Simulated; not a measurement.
# Relaxation around Ag on the Al site in Al₂O₃

Ag on the Al site in Al₂O₃, a crystal with space group R3̄c: charge state +1, in a supercell of 80 atoms whose total spin moment was set to 3 μB. The atoms were relaxed with PBEsol.

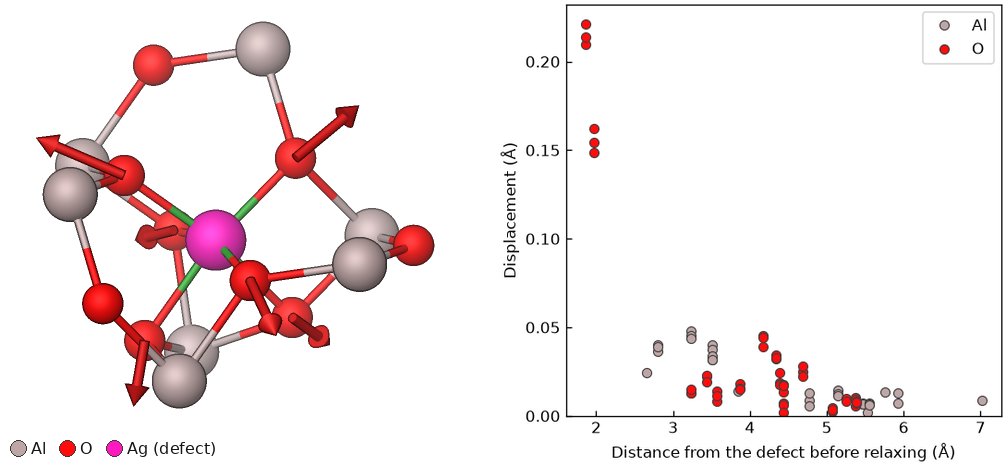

Left: the surroundings of the defect before relaxing, with arrows 7 times as long as the displacements. Right: how far each other atom moves.

The nearest neighbours of the Ag atom are six O. Their distance from it grows from 1.92 to 2.10 Å on average. The largest displacement of another atom is 0.22 Å; beyond 4.8 Å, half the shortest distance between a defect and its periodic image, no atom moves by more than 0.02 Å.

The run (relaxation of atoms, PBEsol, spin-polarised, Al31AgO48, 80 atoms, charge +1, k-mesh 1×1×1, cutoff 420 eV) took 3.2 min on 4 threads of Arm Neoverse V1, shared host.
